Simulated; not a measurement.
# SiNH5 (singlet): one geometry, many settings at distance N1–H4 along a hydrogen transfer = 1.499 Å

Aim: run SiNH5 (singlet) at one geometry under a spread of methods and options, and see what each costs and gives.

The runs use an electronic-structure code, Gaussian basis; the settings change from run to run.

10 further runs of the same task are left out: 2 for a mislabelled method, 8 that didn't finish.

**1. The system**

The geometry derives from fragments relaxed apart (PBE0/def2-TZVP) and kept rigid, so it is no stationary point. A hydrogen atom is moved between rigid fragments.

7 atoms, charge 0, spin multiplicity 1.

Atoms are counted from 1 here; the program's logs count them from 0.

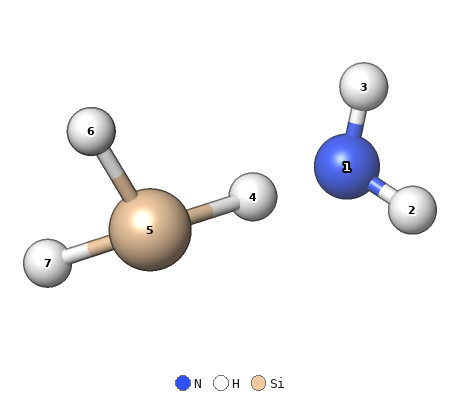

The structure; nitrogen blue, hydrogen white, silicon light orange; atoms are numbered from 1 in the order of the file.

**2. BCCD on RHF/6-31G***

The input, in.yaml:

```yaml
crystal:
  periodic: [false, false, false]
  atoms:
    - {symbol: N, position_ang: [-2.047094, 0.025300, -0.018825]}
    - {symbol: H, position_ang: [-2.344374, 0.993134, -0.018825]}
    - {symbol: H, position_ang: [-2.344373, -0.376999, 0.861435]}
    - {symbol: H, position_ang: [-0.548094, 0.025300, -0.018825]}
    - {symbol: Si, position_ang: [1.086906, 0.025300, -0.018825]}
    - {symbol: H, position_ang: [1.699086, -0.848984, 1.071187]}
    - {symbol: H, position_ang: [1.699086, -0.848984, -1.108837]}
basis:
  gaussian: {orbitals: "6-31G*", fitting: {mean_field: def2-universal-jkfit}}
magnetization: {spin_polarized: false}
correlation: {method: bccd, electrons: outside_noble_gas}
output: {forces: true}
```

Command:

```sh
$ dft run in.yaml --threads 1 --pin off --events-out ev --progress --plain --max-ram 2393MiB
```

The program printed:

```text
Functional definition: HF
  name "HF"
  cite "Fock, Z. Phys. 61, 126 (1930) doi:10.1007/BF01340294"
  parent pbe
  exchange = exact_x
  correlation = 0
295 factors; integrals over basis functions are off by at most 9.0e-2 eV
mean field evaluation 1: about -9413.3939 eV, gradient 3.5e1 eV
mean field evaluation 2: about -9414.1225 eV, gradient 3.5e1 eV
mean field evaluation 4: about -9417.0706 eV, gradient 1.6e0 eV
mean field evaluation 8: about -9417.1088 eV, gradient 1.5e-6 eV
mean field evaluation 16: about -9413.4469 eV, gradient 4.0e0 eV
mean field -9417.10881762 eV, -346.0723659018 hartree, gradient 1.5e-6 eV, S^2 0.000000; 0 other end points of the search recorded, 0 dependent functions left out; unrestricted orbitals would lower it
unrestricted determinant -9418.53079090 eV, -346.1246224560 hartree, S^2 0.9445
6 core orbitals not correlated: weight in the atoms' cores, before any rotation towards them, 1.000 or more for the frozen orbitals, at most 0.000 for the correlated occupied ones
reference -9417.10881762 eV, -346.0723659018 hartree; 7, 7 occupied and 31, 31 virtual orbitals, 295 factors
second order -7.36529336 eV of doubles, -0.00000000 eV of singles
cycle   1  -7.89082704 eV  change   -5.3e-1 eV  update   1.0e-1
cycle   2  -8.28111778 eV  change   -3.9e-1 eV  update   5.1e-2
cycle   3  -8.44029611 eV  change   -1.6e-1 eV  update   3.2e-2
cycle   4  -8.43965282 eV  change    6.4e-4 eV  update   1.6e-2
cycle   5  -8.44344157 eV  change   -3.8e-3 eV  update   1.0e-2
cycle   6  -8.43960474 eV  change    3.8e-3 eV  update   5.4e-3
cycle   7  -8.43681938 eV  change    2.8e-3 eV  update   3.6e-3
cycle   8  -8.43488755 eV  change    1.9e-3 eV  update   1.9e-3
cycle   9  -8.43631081 eV  change   -1.4e-3 eV  update   1.0e-3
cycle  10  -8.43582311 eV  change    4.9e-4 eV  update   3.8e-4
cycle  11  -8.43599179 eV  change   -1.7e-4 eV  update   1.9e-4
cycle  12  -8.43608939 eV  change   -9.8e-5 eV  update   8.6e-5
cycle  13  -8.43610576 eV  change   -1.6e-5 eV  update   4.7e-5
cycle  14  -8.43614314 eV  change   -3.7e-5 eV  update   2.2e-5
cycle  15  -8.43613965 eV  change    3.5e-6 eV  update   9.5e-6
cycle  16  -8.43613940 eV  change    2.5e-7 eV  update   5.0e-6
cycle  17  -8.43613804 eV  change    1.4e-6 eV  update   1.8e-6
the calculation of the forces begins
Total energy: -9425.54495566 eV, -346.3823882566 hartree
Atom 0 at    -2.047094     0.025300    -0.018825 Å, force     1.442228    -1.367684    -1.326215 eV/Å
Atom 1 at    -2.344374     0.993134    -0.018825 Å, force     0.510661     0.773023     0.283647 eV/Å
Atom 2 at    -2.344373    -0.376999     0.861435 Å, force     0.218911    -0.092818     0.724207 eV/Å
Atom 3 at    -0.548094     0.025300    -0.018825 Å, force    -2.997131     0.775730     0.308800 eV/Å
Atom 4 at     1.086906     0.025300    -0.018825 Å, force     1.414861    -0.476303    -0.037580 eV/Å
Atom 5 at     1.699086    -0.848984     1.071187 Å, force    -0.281277     0.204881     0.158245 eV/Å
Atom 6 at     1.699086    -0.848984    -1.108837 Å, force    -0.308253     0.183171    -0.111103 eV/Å
Dipole moment:     0.011761     0.204596     0.302106 e Å
```

Run time: 3.8 s. Hardware: 1 thread of Intel Xeon Platinum 8488C, shared host.

From the report: correlation -8.4361 eV; largest double amplitude 0.26.

**3. CCSDT(Q) on RHF/STO-3G**

in.yaml: that of step 2 with these lines changed.

```diff
@@ -11,5 +11,6 @@
 basis:
-  gaussian: {orbitals: "6-31G*", fitting: {mean_field: def2-universal-jkfit}}
+  gaussian: {orbitals: STO-3G}
 magnetization: {spin_polarized: false}
-correlation: {method: bccd, electrons: outside_noble_gas}
+correlation: {method: ccsdt_q, electrons: valence}
+accuracy: high
 output: {forces: true}
```

Launched as before.

The program printed:

```text
Functional definition: HF
  name "HF"
  cite "Fock, Z. Phys. 61, 126 (1930) doi:10.1007/BF01340294"
  parent pbe
  exchange = exact_x
  correlation = 0
314 factors; integrals over basis functions are off by at most 1.6e-8 eV
mean field evaluation 1: about -9303.6187 eV, gradient 2.5e1 eV
mean field evaluation 2: about -9303.6798 eV, gradient 2.5e1 eV
mean field evaluation 4: about -9306.3738 eV, gradient 2.1e0 eV
mean field evaluation 8: about -9306.4389 eV, gradient 1.4e-3 eV
mean field evaluation 16: about -9306.3198 eV, gradient 2.1e0 eV
mean field -9306.43887311 eV, -342.0053204561 hartree, gradient 1.7e-8 eV, S^2 0.000000; 0 other end points of the search recorded, 0 dependent functions left out; unrestricted orbitals would lower it
unrestricted determinant -9307.96776384 eV, -342.0615061538 hartree, S^2 0.9263
6 core orbitals not correlated: weight in the atoms' cores, before any rotation towards them, 1.000 or more for the frozen orbitals, at most 0.000 for the correlated occupied ones
reference -9306.43887311 eV, -342.0053204561 hartree; 7, 7 occupied and 6, 6 virtual orbitals, 314 factors
second order -3.14969450 eV of doubles, -0.00000000 eV of singles
cycle   1  -3.89919212 eV  change   -7.5e-1 eV  update   1.2e-1
cycle   2  -4.40237964 eV  change   -5.0e-1 eV  update   7.4e-2
cycle   3  -4.75043000 eV  change   -3.5e-1 eV  update   5.5e-2
cycle   4  -4.81052411 eV  change   -6.0e-2 eV  update   3.1e-2
cycle   5  -4.86220024 eV  change   -5.2e-2 eV  update   2.2e-2
cycle   6  -4.89004336 eV  change   -2.8e-2 eV  update   1.2e-2
cycle   7  -4.88456857 eV  change    5.5e-3 eV  update   7.3e-3
cycle   8  -4.89491292 eV  change   -1.0e-2 eV  update   4.1e-3
cycle   9  -4.90000587 eV  change   -5.1e-3 eV  update   1.8e-3
cycle  10  -4.89892292 eV  change    1.1e-3 eV  update   9.7e-4
cycle  11  -4.89826304 eV  change    6.6e-4 eV  update   4.6e-4
cycle  12  -4.89813895 eV  change    1.2e-4 eV  update   2.2e-4
cycle  13  -4.89823622 eV  change   -9.7e-5 eV  update   1.1e-4
cycle  14  -4.89827710 eV  change   -4.1e-5 eV  update   5.5e-5
cycle  15  -4.89833286 eV  change   -5.6e-5 eV  update   2.6e-5
cycle  16  -4.89832360 eV  change    9.3e-6 eV  update   1.0e-5
cycle  17  -4.89830834 eV  change    1.5e-5 eV  update   6.3e-6
cycle  18  -4.89829654 eV  change    1.2e-5 eV  update   3.3e-6
cycle  19  -4.89829306 eV  change    3.5e-6 eV  update   1.5e-6
cycle  20  -4.89829352 eV  change   -4.6e-7 eV  update   5.4e-7
cycle  21  -4.89829319 eV  change    3.3e-7 eV  update   2.9e-7
cycle  22  -4.89829317 eV  change    1.7e-8 eV  update   2.1e-7
cycle  23  -4.89829286 eV  change    3.1e-7 eV  update   1.2e-7
cycle  24  -4.89829284 eV  change    2.5e-8 eV  update   6.5e-8
cycle  25  -4.89829148 eV  change    1.4e-6 eV  update   2.5e-7
cycle  26  -4.89829087 eV  change    6.1e-7 eV  update   1.1e-7
cycle  27  -4.89829057 eV  change    3.1e-7 eV  update   6.5e-8
cycle  28  -4.89829057 eV  change   -3.5e-9 eV  update   2.6e-8
cycle  29  -4.89829058 eV  change   -1.3e-8 eV  update   1.6e-8
cycle  30  -4.89829058 eV  change    3.0e-9 eV  update   8.7e-9
cycle  31  -4.89829057 eV  change    8.7e-9 eV  update   3.4e-9
cycle  32  -4.89829057 eV  change   -2.3e-9 eV  update   1.6e-9
cycle  33  -4.89829057 eV  change   4.1e-10 eV  update  7.6e-10
perturbative correction -0.00240188 eV, -0.0000882674 hartree
the calculation of the forces begins
mean field evaluation 32: about -9306.4389 eV, gradient 1.7e-8 eV
Total energy: -9311.33956556 eV, -342.1854175818 hartree
Atom 0 at    -2.047094     0.025300    -0.018825 Å, force     2.454870    -3.101419    -4.447751 eV/Å
Atom 1 at    -2.344374     0.993134    -0.018825 Å, force    -0.582995     3.263651     0.811044 eV/Å
Atom 2 at    -2.344373    -0.376999     0.861435 Å, force    -0.691161    -0.629696     3.288872 eV/Å
Atom 3 at    -0.548094     0.025300    -0.018825 Å, force    -0.660018     0.362281     0.290238 eV/Å
Atom 4 at     1.086906     0.025300    -0.018825 Å, force     1.060081    -1.538410     0.032673 eV/Å
Atom 5 at     1.699086    -0.848984     1.071187 Å, force    -0.781024     0.819206    -0.445724 eV/Å
Atom 6 at     1.699086    -0.848984    -1.108837 Å, force    -0.799753     0.824387     0.470648 eV/Å
Dipole moment:    -0.077160     0.296866     0.271652 e Å
```

Wall time 12 s (1 thread of Intel Xeon Platinum 8488C, shared host).

From the report: correlation -4.9007 eV; T1 0.051; largest double amplitude 0.44.

**4. CCSD on UHF/6-31G***

in.yaml: that of step 3 with these lines changed.

```diff
@@ -11,6 +11,6 @@
 basis:
-  gaussian: {orbitals: STO-3G}
-magnetization: {spin_polarized: false}
-correlation: {method: ccsdt_q, electrons: valence}
-accuracy: high
+  gaussian: {orbitals: "6-31G*"}
+magnetization: {spin_polarized: true, initial_magnetization: 0}
+correlation: {method: ccsd, electrons: outside_noble_gas}
+scf: {lower_state_search: off}
 output: {forces: true}
```

Same command.

The program printed:

```text
Functional definition: HF
  name "HF"
  cite "Fock, Z. Phys. 61, 126 (1930) doi:10.1007/BF01340294"
  parent pbe
  exchange = exact_x
  correlation = 0
these checks for a lower state are left out or cut short: starts, cluster_reference, orbital_swaps, neighbouring_geometries, increment
462 factors; integrals over basis functions are off by at most 8.5e-4 eV
mean field evaluation 1: about -9413.3659 eV, gradient 2.5e1 eV
mean field evaluation 2: about -9413.3897 eV, gradient 2.5e1 eV
mean field evaluation 4: about -9416.9720 eV, gradient 2.1e0 eV
mean field evaluation 8: about -9417.1081 eV, gradient 1.5e-1 eV
mean field evaluation 16: about -9418.3480 eV, gradient 2.4e0 eV
mean field -9418.53110078 eV, -346.1246338441 hartree, gradient 5.3e-6 eV, S^2 0.944496; 1 other end points of the search recorded, 0 dependent functions left out
6 core orbitals not correlated: weight in the atoms' cores, before any rotation towards them, 1.000 or more for the frozen orbitals, at most 0.000 for the correlated occupied ones
reference -9418.53110078 eV, -346.1246338441 hartree; 7, 7 occupied and 31, 31 virtual orbitals, 462 factors
second order -5.93459005 eV of doubles, -0.00000000 eV of singles
cycle   1  -6.65427177 eV  change   -7.2e-1 eV  update   8.0e-2
cycle   2  -7.01940254 eV  change   -3.7e-1 eV  update   3.5e-2
cycle   3  -7.08059183 eV  change   -6.1e-2 eV  update   2.1e-2
cycle   4  -7.09236837 eV  change   -1.2e-2 eV  update   1.4e-2
cycle   5  -7.10380288 eV  change   -1.1e-2 eV  update   1.0e-2
cycle   6  -7.11651342 eV  change   -1.3e-2 eV  update   6.9e-3
cycle   7  -7.12263549 eV  change   -6.1e-3 eV  update   4.8e-3
cycle   8  -7.12684753 eV  change   -4.2e-3 eV  update   2.9e-3
cycle   9  -7.12796426 eV  change   -1.1e-3 eV  update   1.6e-3
cycle  10  -7.12839619 eV  change   -4.3e-4 eV  update   8.9e-4
cycle  11  -7.12922028 eV  change   -8.2e-4 eV  update   5.9e-4
cycle  12  -7.12939839 eV  change   -1.8e-4 eV  update   3.5e-4
cycle  13  -7.12944490 eV  change   -4.7e-5 eV  update   2.2e-4
cycle  14  -7.12926685 eV  change    1.8e-4 eV  update   1.3e-4
cycle  15  -7.12922889 eV  change    3.8e-5 eV  update   6.8e-5
cycle  16  -7.12925156 eV  change   -2.3e-5 eV  update   3.9e-5
cycle  17  -7.12929204 eV  change   -4.0e-5 eV  update   2.2e-5
cycle  18  -7.12930173 eV  change   -9.7e-6 eV  update   1.1e-5
cycle  19  -7.12929929 eV  change    2.4e-6 eV  update   6.5e-6
cycle  20  -7.12929498 eV  change    4.3e-6 eV  update   4.0e-6
cycle  21  -7.12929311 eV  change    1.9e-6 eV  update   2.1e-6
cycle  22  -7.12929220 eV  change    9.2e-7 eV  update   1.2e-6
cycle  23  -7.12929125 eV  change    9.4e-7 eV  update   8.7e-7
the calculation of the forces begins
Total energy: -9425.66039204 eV, -346.3866304653 hartree
Atom 0 at    -2.047094     0.025300    -0.018825 Å, force     0.445147    -1.130922    -1.321508 eV/Å
Atom 1 at    -2.344374     0.993134    -0.018825 Å, force     0.260097     0.819195     0.291406 eV/Å
Atom 2 at    -2.344373    -0.376999     0.861435 Å, force     0.098237    -0.098348     0.805312 eV/Å
Atom 3 at    -0.548094     0.025300    -0.018825 Å, force    -0.948466     0.448081     0.159870 eV/Å
Atom 4 at     1.086906     0.025300    -0.018825 Å, force     0.862045    -0.856165     0.030137 eV/Å
Atom 5 at     1.699086    -0.848984     1.071187 Å, force    -0.334726     0.415600     0.222407 eV/Å
Atom 6 at     1.699086    -0.848984    -1.108837 Å, force    -0.382334     0.402558    -0.187624 eV/Å
Dipole moment:    -0.138287     0.234233     0.293141 e Å
Checks for a lower state left out: starts, cluster_reference, orbital_swaps, neighbouring_geometries, increment
```

Wall time 10 s (1 thread of Intel Xeon Platinum 8488C, shared host).

From the report: ⟨S²⟩ of the determinant 0.944 (pure singlet: 0.00); correlation -7.1293 eV; T1 0.037; largest double amplitude 0.06. The determinant is far from a pure spin state, so its energy mixes those of several spin states (harmless only where they are near-degenerate, as at dissociation).

**5. CCSDT on RHF/6-31G***

in.yaml: that of step 4 with these lines changed.

```diff
@@ -12,5 +12,4 @@
   gaussian: {orbitals: "6-31G*"}
-magnetization: {spin_polarized: true, initial_magnetization: 0}
-correlation: {method: ccsd, electrons: outside_noble_gas}
-scf: {lower_state_search: off}
+magnetization: {spin_polarized: false}
+correlation: {method: ccsdt, electrons: outside_noble_gas}
 output: {forces: true}
```

The command is unchanged.

The program printed:

```text
Functional definition: HF
  name "HF"
  cite "Fock, Z. Phys. 61, 126 (1930) doi:10.1007/BF01340294"
  parent pbe
  exchange = exact_x
  correlation = 0
815 factors; integrals over basis functions are off by at most 2.2e-7 eV
mean field evaluation 1: about -9413.3890 eV, gradient 3.5e1 eV
mean field evaluation 2: about -9413.3923 eV, gradient 3.5e1 eV
mean field evaluation 4: about -9416.9732 eV, gradient 3.0e0 eV
mean field evaluation 8: about -9417.1082 eV, gradient 2.2e-1 eV
mean field evaluation 16: about -9417.0660 eV, gradient 1.6e0 eV
mean field -9417.10903164 eV, -346.0723737669 hartree, gradient 2.4e-6 eV, S^2 0.000000; 0 other end points of the search recorded, 0 dependent functions left out; unrestricted orbitals would lower it
mean field evaluation 32: about -9418.3545 eV, gradient 2.3e0 eV
unrestricted determinant -9418.53111729 eV, -346.1246344509 hartree, S^2 0.9445
6 core orbitals not correlated: weight in the atoms' cores, before any rotation towards them, 1.000 or more for the frozen orbitals, at most 0.000 for the correlated occupied ones
reference -9417.10903164 eV, -346.0723737669 hartree; 7, 7 occupied and 31, 31 virtual orbitals, 815 factors
second order -7.36825692 eV of doubles, -0.00000000 eV of singles
cycle   1  -7.87012983 eV  change   -5.0e-1 eV  update   1.1e-1
cycle   2  -8.32513164 eV  change   -4.6e-1 eV  update   7.4e-2
cycle   3  -8.77869748 eV  change   -4.5e-1 eV  update   4.8e-2
cycle   4  -8.80379578 eV  change   -2.5e-2 eV  update   2.8e-2
cycle   5  -8.83651581 eV  change   -3.3e-2 eV  update   2.2e-2
cycle   6  -8.87210934 eV  change   -3.6e-2 eV  update   1.2e-2
cycle   7  -8.87857958 eV  change   -6.5e-3 eV  update   7.6e-3
cycle   8  -8.88019072 eV  change   -1.6e-3 eV  update   5.3e-3
cycle   9  -8.88388309 eV  change   -3.7e-3 eV  update   3.2e-3
cycle  10  -8.88663849 eV  change   -2.8e-3 eV  update   1.7e-3
cycle  11  -8.88523314 eV  change    1.4e-3 eV  update   9.7e-4
cycle  12  -8.88532915 eV  change   -9.6e-5 eV  update   5.7e-4
cycle  13  -8.88621276 eV  change   -8.8e-4 eV  update   3.2e-4
cycle  14  -8.88621401 eV  change   -1.2e-6 eV  update   1.6e-4
cycle  15  -8.88628884 eV  change   -7.5e-5 eV  update   9.7e-5
cycle  16  -8.88627565 eV  change    1.3e-5 eV  update   5.1e-5
cycle  17  -8.88619614 eV  change    8.0e-5 eV  update   2.7e-5
cycle  18  -8.88613688 eV  change    5.9e-5 eV  update   1.4e-5
cycle  19  -8.88614044 eV  change   -3.6e-6 eV  update   7.6e-6
cycle  20  -8.88614146 eV  change   -1.0e-6 eV  update   4.8e-6
cycle  21  -8.88614457 eV  change   -3.1e-6 eV  update   2.6e-6
cycle  22  -8.88614779 eV  change   -3.2e-6 eV  update   1.4e-6
cycle  23  -8.88614956 eV  change   -1.8e-6 eV  update   6.8e-7
cycle  24  -8.88614888 eV  change    6.8e-7 eV  update   2.9e-7
the calculation of the forces begins
Total energy: -9425.99518051 eV, -346.3989337149 hartree
Atom 0 at    -2.047094     0.025300    -0.018825 Å, force     0.791935    -1.339834    -1.427933 eV/Å
Atom 1 at    -2.344374     0.993134    -0.018825 Å, force     0.364219     0.891045     0.312910 eV/Å
Atom 2 at    -2.344373    -0.376999     0.861435 Å, force     0.119223    -0.122578     0.851276 eV/Å
Atom 3 at    -0.548094     0.025300    -0.018825 Å, force    -1.713817     0.628443     0.213771 eV/Å
Atom 4 at     1.086906     0.025300    -0.018825 Å, force     1.044704    -0.546929     0.006288 eV/Å
Atom 5 at     1.699086    -0.848984     1.071187 Å, force    -0.278924     0.258726     0.204900 eV/Å
Atom 6 at     1.699086    -0.848984    -1.108837 Å, force    -0.327341     0.231127    -0.161212 eV/Å
Dipole moment:    -0.089044     0.216389     0.295984 e Å
```

Run time: 94 s. Hardware: 1 thread of Intel Xeon Platinum 8488C, shared host; peak memory 0.38 GiB.

From the report: correlation -8.8861 eV; T1 0.038; largest double amplitude 0.36.

**6. All runs side by side**

| level | correlated | functions | energy (eV) | time |
| --- | --- | --- | --- | --- |
| BCCD on RHF/6-31G* | outside noble gas | 44 | -9425.5450 | 3.8 s |
| CCSDT(Q) on RHF/STO-3G | valence | 19 | -9311.3396 | 12 s |
| CCSD on UHF/6-31G* | outside noble gas | 44 | -9425.6604 | 10 s |
| CCSDT on RHF/6-31G* | outside noble gas | 44 | -9425.9952 | 94 s |

**7. Summary of results**

| quantity | value |
| --- | --- |
| runs | 4 |
| quickest | BCCD on RHF/6-31G*, 3.8 s |
| slowest | CCSDT on RHF/6-31G*, 94 s |

What this shows: Total energies in different bases, with other cores or another treatment of relativity can't be set against each other. CCSDT on RHF/6-31G* took 25 times as long as BCCD on RHF/6-31G*; the jobs differ in more than the method.
